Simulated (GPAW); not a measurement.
## BaO2 (I4/mmm): G0W0 on several meshes in GPAW

How does the mesh move the gap of BaO2 (I4/mmm)?

Method: LDA and many-body steps on it, plane waves, in GPAW 26.7.0.

## 1. Set-up

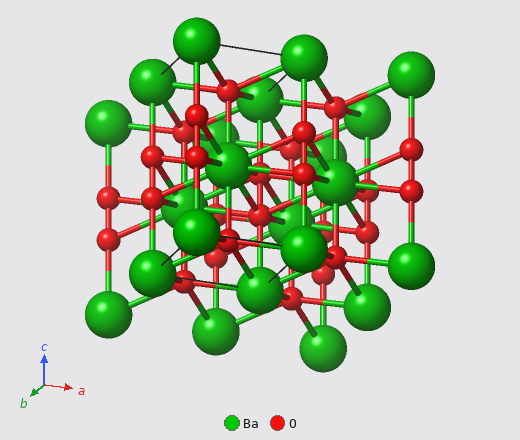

The cell as given, from a free direction (barium green, oxygen red). 2×2×1 cells are drawn. This picture shows the conventional cell, with its axes. Some periodic images of atoms are drawn too.

Coordinates:

```
Ba O
1.0
    -1.90080    1.90080    3.38930
     1.90080   -1.90080    3.38930
     1.90080    1.90080   -3.38930
Ba O
1 2
Cartesian
  0.0000 0.0000 0.0000
  0.0000 0.0000 2.6484
  0.0000 0.0000 4.1302
```

The cell and positions come from the Crystallography Open Database and are kept as given unless a step says otherwise. Spin-orbit coupling is left out unless a step names it.

## 2. Empty states on the mesh, 4×4×4 mesh, 324 bands

This step: GPAW 26.7.0; DFT, LDA, plane waves, PAW.

The sums over transitions need many empty states on a uniform mesh; this step solves for them.

run.py

```python
import json
import numpy as np
from gpaw.mpi import world
from gpaw import GPAW

calc = GPAW('gs.gpw').fixed_density(kpts={'size': (4, 4, 4), 'gamma': True},
    parallel={'domain': 1, 'band': 1},
    txt='nscf.txt')
calc.diagonalize_full_hamiltonian(nbands=324)
calc.write('full.gpw', mode='all')
res = {}
kpts = calc.get_ibz_k_points()
res['kpts'] = kpts
res['eigenvalues'] = [calc.get_eigenvalues(kpt=k) for k in range(len(kpts))]
res['n_electrons'] = calc.get_number_of_electrons()

if world.rank == 0:
    with open('result.json', 'w') as f:
        json.dump(res, f, default=lambda x: x.tolist())
```

Launch:

```
mpirun -n 4 gpaw python run.py
```

Numbers of over 12 decimals in the logs are rounded to 6 here.

The log of the run:

```text
Diagonalizing LCAO Hamiltonian
Converting LCAO to pw mode
convergence criteria:
- Maximum integral of absolute [eigenst]ate change: 4e-08 eV^2 / valence electron
maximum number of iterations: 100

SCF iterations
|iter     |     time |      energy | eigst |  dens |
|iter:   1|  |             | +1.98 |       |
|iter:   2|  |             | +0.30 |       |
|iter:   3|  |             | -0.91 |       |
[...]
|iter:   8|  |             | -6.28 |       |
|iter:   9|  |             | -7.23 |       |
|iter:  10|  |             | -8.03c|       |
SCF steps: 10
  __  _  _
 | _ |_)|_||  |
 |__||  | ||/\| - 26.7.0

Input parameters:
  mode=PW(ecut=600.0),
  convergence={'density': 1e-06, 'bands': -3},
  gpts=array([25, 25, 25]),
  kpts=MonkhorstPack(size=(4, 4, 4), gamma=True),
  maxiter=100,
  nbands=18,
  occupations=Occupations(name='fermi-dirac', width=0.001, fixmagmom=False),
  parallel={'domain': 1, 'band': 1},
  xc=XC(name='LDA')
Matrix size: 1661x1661
# Writing to full.gpw (mode='all')
  [... matrices ...]

timing:  # [seconds]
  Total: 17.875  # ━━━━━━━━━━━━━━━━━━━━━━━━━━━━━━━━━━━━━━━━━━━━━━━━━━━━━━━━━━
```

The job ended after 22 s (4 MPI ranks of Arm Neoverse V2, shared host; peak memory 1.6 GiB).

Numbers from this step:

* gap: 1.972 eV
* k of the valence top: 0.5, 0.5, 0.5
* k of the conduction bottom: 0.5, 0.5, 0.5
* least direct gap: 1.972 eV
* k points computed: 13
* lowest point of the top converged band, above the valence top: 182.0630 eV

On this mesh the gap is 1.972 eV.

## 3. 4×4×4

Now the one-shot GW correction: screening in the RPA, then the self-energy of the levels asked for.

This step: G0W0 on LDA, plane waves, PAW.

run.py

```python
import json
import numpy as np
from gpaw.mpi import world
from gpaw.response.g0w0 import G0W0

gw = G0W0('full.gpw',
    filename='gw',
    kpts=[0, 12],
    bands=(9, 13),
    ecut=60,
    nbands=51,
    integrate_gamma='WS',
    ppa=True)
gw.calculate()
res = {mode: {k: v for k, v in r.items() if k != 'sigma_eskwn'}
       for mode, r in gw.all_results.items()}

if world.rank == 0:
    with open('result.json', 'w') as f:
        json.dump(res, f, default=lambda x: x.tolist())
```

Launch:

```
mpirun -n 4 gpaw python run.py
```

The log of the run:

```text
Using integrator: PointIntegrator
FrequencyGridDescriptor(from 0.000+0.000j to 0.000+27.211j eV, 2 points)
Nonperiodic BCs:  [False False False]
Using integrator: PointIntegrator
FrequencyGridDescriptor(from 0.000+0.000j to 0.000+27.211j eV, 2 points)
Nonperiodic BCs:  [False False False]
  ___  _ _ _
 |   || | | |
 | | || | | |
 |__ ||_____|
 |___|

BZ k-points: Symmetries present (total): 16

  [... matrices ...]
64 k-points: 4 x 4 x 4 Monkhorst-Pack grid + [1/8,1/8,1/8]
13 k-points in the irreducible part of the Brillouin zone
       k-points in crystal coordinates                weights
   0:     0.00000000    0.00000000    0.00000000          1/64
   1:     0.25000000   -0.25000000    0.00000000          4/64
   2:     0.25000000   -0.25000000    0.25000000          4/64
   3:     0.25000000    0.00000000    0.00000000          8/64
   4:     0.25000000    0.25000000   -0.25000000          2/64
   5:     0.25000000    0.25000000    0.25000000          2/64
   6:     0.50000000    0.00000000    0.25000000          8/64
   7:     0.50000000    0.00000000    0.50000000          4/64
   8:     0.50000000    0.25000000    0.25000000         16/64
   9:     0.50000000    0.25000000    0.50000000          8/64
          ...
  12:     0.50000000    0.50000000    0.50000000          1/64

Distributing spins, k-points and bands (1 x 2 x 4) over 4 processes
Number of blocks: 1

Quasi particle states:
k-points (IBZ indices): [0, 12]
Band range: (9, 13)
  [... matrices ...]
Computational parameters:
Plane wave cut-off: 60 eV
Number of bands: 51
Coulomb cutoff: None
Broadening: 0.1 eV

fxc modes: GW
Kernel: RPA
Using Godby-Needs plasmon-pole approximation:
  Fitting energy: i*E0, E0 = 1.000 Hartree
Summing all q:

Calculating screened Coulomb potential
No Coulomb truncation
FrequencyGridDescriptor(from 0.000+0.000j to 0.000+27.211j eV, 2 points)
Removing empty qpoint cache files...

Calculating chi0 body with:
    Ground state adapter containing:
    Number of spins: 1
    Number of kpoints: 64
    Number of irreducible kpoints: 13
    Number of completely occupied states: 11
    Number of partially occupied states: 11
    Occupied states memory: 2.622604 M / cpu

    Linear response parametrization:
    q_c: [0.0, 0.0, 0.0]
    Number of frequency points: 2
    Planewave cutoff: 60.0
    Number of bands: 51
    Number of planewaves: 61
    Broadening (eta): 1e-06
    comm.size: 4
    kncomm.size: 4
    blockcomm.size: 1

    Memory estimate of potentially large arrays:
        chi0_wGG: 0.113556 M / cpu
Integrating chi0 body.

Symmetries of q_c:
    Direct symmetries (Uq -> q): 16
    Indirect symmetries (TUq -> q): 0
In total 16 allowed symmetries.

  [... matrices ...]
13 groups of equivalent kpoints. 79.6875% reduction.

Integral kind: response function
Integrating chi0 head and wings.

Symmetries of q_c:
    Direct symmetries (Uq -> q): 16
    Indirect symmetries (TUq -> q): 0
In total 16 allowed symmetries.

  [... matrices ...]
13 groups of equivalent kpoints. 79.6875% reduction.

Integral kind: response function wings

Calculating chi0 body with:
    Ground state adapter containing:
    Number of spins: 1
    Number of kpoints: 64
    Number of irreducible kpoints: 13
    Number of completely occupied states: 11
    Number of partially occupied states: 11
    Occupied states memory: 2.622604 M / cpu

[... the further q-points ...]

Results:
f:      Occupation numbers
eps:     KS-eigenvalues [eV]
vxc:     KS vxc [eV]
exx:     Exact exchange [eV]
sigma:   Self-energies [eV]
dsigma:  Self-energy derivatives
Z:       Renormalization factors
qp:      QP-energies [eV]

k-point 0 (0): (0.000, 0.000, 0.000)                GW
band       f     eps     vxc     exx   sigma  dsigma       Z      qp
                                                                   GW
   9   1.000   5.705 -18.693 -24.187   4.595  -0.268   0.788   4.996
  10   1.000   5.705 -18.693 -24.187   4.595  -0.268   0.788   4.996
  11   0.000  10.081 -11.282  -5.851  -3.611  -0.161   0.862  11.649
  12   0.000  11.343 -12.223  -6.831  -3.640  -0.163   0.860  12.849

k-point 1 (12): (0.500, 0.500, 0.500)                GW
band       f     eps     vxc     exx   sigma  dsigma       Z      qp
                                                                   GW
   9   1.000   6.915 -21.180 -26.691   4.893  -0.269   0.788   6.427
  10   1.000   6.915 -21.180 -26.691   4.893  -0.269   0.788   6.427
  11   0.000   8.887 -10.454  -5.375  -3.494  -0.158   0.864  10.257
  12   0.000  11.186 -21.207 -13.602  -4.220  -0.263   0.792  13.866
```

The job ended after 18 s (4 MPI ranks; peak memory 1.2 GiB).

This step gave:

```yaml
g0w0_gap_on_the_points_computed: 3.830 eV
least_direct_g0w0_gap_on_the_computed_points: 3.830 eV
z_at_the_valence_top: 0.7883
z_at_the_conduction_bottom: 0.8638
starting_gap_on_the_mesh: 1.972 eV
k_of_the_valence_top: 0.5, 0.5, 0.5
k_of_the_conduction_bottom: 0.5, 0.5, 0.5
```

The gap on the mesh goes from 1.97 eV to 3.83 eV, a correction of +1.86 eV.

## 4. Empty states on the mesh, 6×6×6 mesh, 61 bands

This step: DFT, LDA, plane waves, PAW.

run.py

```python
import json
import numpy as np
from gpaw.mpi import world
from gpaw import GPAW

calc = GPAW('gs.gpw').fixed_density(kpts={'size': (6, 6, 6), 'gamma': True},
    nbands=71,
    convergence={'bands': 61},
    txt='nscf.txt')
calc.write('full.gpw', mode='all')
res = {}
kpts = calc.get_ibz_k_points()
res['kpts'] = kpts
res['eigenvalues'] = [calc.get_eigenvalues(kpt=k) for k in range(len(kpts))]
res['n_electrons'] = calc.get_number_of_electrons()

if world.rank == 0:
    with open('result.json', 'w') as f:
        json.dump(res, f, default=lambda x: x.tolist())
```

Launch:

```
mpirun -n 4 gpaw python run.py
```

The log of the run:

```text
Diagonalizing LCAO Hamiltonian
Converting LCAO to pw mode
convergence criteria:
- Maximum integral of absolute [eigenst]ate change: 4e-08 eV^2 / valence electron
maximum number of iterations: 100

SCF iterations
|iter     |     time |      energy | eigst |  dens |
|iter:   1|  |             | +3.98 |       |
|iter:   2|  |             | +2.73 |       |
|iter:   3|  |             | +1.44 |       |
[...]
|iter:  11|  |             | -6.70 |       |
|iter:  12|  |             | -7.15 |       |
|iter:  13|  |             | -7.50c|       |
SCF steps: 13
  __  _  _
 | _ |_)|_||  |
 |__||  | ||/\| - 26.7.0

Input parameters:
  mode=PW(ecut=600.0),
  convergence={'bands': 61},
  gpts=array([25, 25, 25]),
  kpts=MonkhorstPack(size=(6, 6, 6), gamma=True),
  maxiter=100,
  nbands=71,
  occupations=Occupations(name='fermi-dirac', width=0.001, fixmagmom=False),
  parallel={},
  xc=XC(name='LDA')
# Writing to full.gpw (mode='all')
  [... matrices ...]

timing:  # [seconds]
  Total: 0.040  # ━━━━━━━━━━━━━━━━━━━━━━━━━━━━━━━━━━━━━━━━━━━━━━━━━━━━━━━━━━━
```

Wall time 20 s (4 MPI ranks); peak memory 0.77 GiB; 79 s of CPU time.

Numbers from this step:

| Quantity | Value |
| --- | --- |
| gap | 1.972 eV |
| k of the valence top | 0.5, 0.5, 0.5 |
| k of the conduction bottom | 0.5, 0.5, 0.5 |
| least direct gap | 1.972 eV |
| k points computed | 30 |
| lowest point of the top converged band, above the valence top | 48.97 eV |

On this mesh the gap is 1.972 eV.

## 5. 6×6×6

This step: G0W0 on LDA, plane waves, PAW.

run.py

```python
import json
import numpy as np
from gpaw.mpi import world
from gpaw.response.g0w0 import G0W0

gw = G0W0('full.gpw',
    filename='gw',
    kpts=[0, 29],
    bands=(9, 13),
    ecut=60,
    nbands=51,
    integrate_gamma='WS',
    ppa=True)
gw.calculate()
res = {mode: {k: v for k, v in r.items() if k != 'sigma_eskwn'}
       for mode, r in gw.all_results.items()}

if world.rank == 0:
    with open('result.json', 'w') as f:
        json.dump(res, f, default=lambda x: x.tolist())
```

Launch:

```
mpirun -n 4 gpaw python run.py
```

The log of the run:

```text
Using integrator: PointIntegrator
FrequencyGridDescriptor(from 0.000+0.000j to 0.000+27.211j eV, 2 points)
Nonperiodic BCs:  [False False False]
Using integrator: PointIntegrator
FrequencyGridDescriptor(from 0.000+0.000j to 0.000+27.211j eV, 2 points)
Nonperiodic BCs:  [False False False]
  ___  _ _ _
 |   || | | |
 | | || | | |
 |__ ||_____|
 |___|

BZ k-points: Symmetries present (total): 16

  [... matrices ...]
216 k-points: 6 x 6 x 6 Monkhorst-Pack grid + [1/12,1/12,1/12]
30 k-points in the irreducible part of the Brillouin zone
       k-points in crystal coordinates                weights
   0:     0.00000000    0.00000000    0.00000000          1/216
   1:     0.16666667   -0.16666667    0.00000000          4/216
   2:     0.16666667   -0.16666667    0.16666667          4/216
[...]
9:     0.33333333   -0.16666667    0.16666667          8/216
          ...
  29:     0.50000000    0.50000000    0.50000000          1/216

Distributing spins, k-points and bands (1 x 2 x 4) over 4 processes
Number of blocks: 1

Quasi particle states:
k-points (IBZ indices): [0, 29]
Band range: (9, 13)
  [... matrices ...]
Computational parameters:
Plane wave cut-off: 60 eV
Number of bands: 51
Coulomb cutoff: None
Broadening: 0.1 eV

fxc modes: GW
Kernel: RPA
Using Godby-Needs plasmon-pole approximation:
  Fitting energy: i*E0, E0 = 1.000 Hartree
Summing all q:

Calculating screened Coulomb potential
No Coulomb truncation
FrequencyGridDescriptor(from 0.000+0.000j to 0.000+27.211j eV, 2 points)
Removing empty qpoint cache files...

Calculating chi0 body with:
    Ground state adapter containing:
    Number of spins: 1
    Number of kpoints: 216
    Number of irreducible kpoints: 30
    Number of completely occupied states: 11
[...]
Number of frequency points: 2
    Planewave cutoff: 60.0
    Number of bands: 51
    Number of planewaves: 61
    Broadening (eta): 1e-06
    comm.size: 4
    kncomm.size: 4
    blockcomm.size: 1

    Memory estimate of potentially large arrays:
        chi0_wGG: 0.113556 M / cpu
Integrating chi0 body.

Symmetries of q_c:
    Direct symmetries (Uq -> q): 16
    Indirect symmetries (TUq -> q): 0
In total 16 allowed symmetries.

  [... matrices ...]
30 groups of equivalent kpoints. 86.111111% reduction.

Integral kind: response function
Integrating chi0 head and wings.

Symmetries of q_c:
    Direct symmetries (Uq -> q): 16
    Indirect symmetries (TUq -> q): 0
In total 16 allowed symmetries.

  [... matrices ...]
30 groups of equivalent kpoints. 86.111111% reduction.

Integral kind: response function wings

Calculating chi0 body with:
    Ground state adapter containing:
    Number of spins: 1
    Number of kpoints: 216
    Number of irreducible kpoints: 30
    Number of completely occupied states: 11
    Number of partially occupied states: 11
[... the further q-points ...]

Results:
f:      Occupation numbers
eps:     KS-eigenvalues [eV]
vxc:     KS vxc [eV]
exx:     Exact exchange [eV]
sigma:   Self-energies [eV]
dsigma:  Self-energy derivatives
Z:       Renormalization factors
qp:      QP-energies [eV]

k-point 0 (0): (0.000, 0.000, 0.000)                GW
band       f     eps     vxc     exx   sigma  dsigma       Z      qp
                                                                   GW
   9   1.000   5.705 -18.693 -24.184   4.599  -0.260   0.794   4.997
  10   1.000   5.705 -18.693 -24.184   4.599  -0.260   0.794   4.997
  11   0.000  10.081 -11.282  -5.851  -3.610  -0.161   0.862  11.650
[...]
k-point 1 (29): (0.500, 0.500, 0.500)                GW
band       f     eps     vxc     exx   sigma  dsigma       Z      qp
                                                                   GW
[...]
11   0.000   8.887 -10.454  -5.376  -3.492  -0.157   0.864  10.258
  12   0.000  11.186 -21.207 -13.602  -4.219  -0.260   0.794  13.873
```

The job ended after 93 s (4 MPI ranks; peak memory 1.8 GiB).

Numbers from this step:

```yaml
g0w0_gap_on_the_points_computed: 3.825 eV
least_direct_g0w0_gap_on_the_computed_points: 3.825 eV
z_at_the_valence_top: 0.7871
z_at_the_conduction_bottom: 0.8639
starting_gap_on_the_mesh: 1.972 eV
k_of_the_valence_top: 0.5, 0.5, 0.5
k_of_the_conduction_bottom: 0.5, 0.5, 0.5
```

Against G0W0 in GPAW (4×4×4 mesh, 51 bands, screening to 60 eV, Godby-Needs plasmon pole), the gap moves by −0.004 eV.

## 6. The runs together

Times are wall times on 4 MPI ranks of Arm Neoverse V2, shared host, good to a factor of about two.

```
  run   mesh  bands  screening cutoff (eV)  DFT gap (eV)  gap on the mesh (eV)  direct (eV)  time
4×4×4  4×4×4     51                     60         1.972                 3.830        3.830  18 s
6×6×6  6×6×6     51                     60         1.972                 3.825        3.825  93 s
```

## 7. What came out

| Quantity | Value |
| --- | --- |
| 4×4×4 | 3.830 eV |
| 6×6×6 | 3.825 eV |
| known limits | not at the basis limit; no spin-orbit coupling |

**Reading.** 6×6×6: −0.004 eV against 4×4×4. Bands and cutoff are finite, so the gap is not at the basis limit. The miss can reach some tenths of an eV and take either sign; the mesh is an error of its own. These stock PAW sets were not made for GW. In the G0W0 runs levels were corrected at 2 k points alone, so a gap called «on the mesh» is the least over those, and an edge elsewhere would be missed. The many-body steps are scalar-relativistic: spin-orbit coupling is not in them.

[Paths, hosts, dates, memory and timing lines, banners, echoed tables and standing remarks are left out of the program output.]

[Logs are printed without paths, hosts, clocks, repeated set-up lines and the standing remarks that a program may print on its own settings, such as how far it seeks lower states.]

[Runs of the session that timed out or met a known fault of the program may be left out.]

[Hosts, paths, dates, database ids (printed as entryN), source tags and the programs' standing remarks are cut or masked in the printed files.]
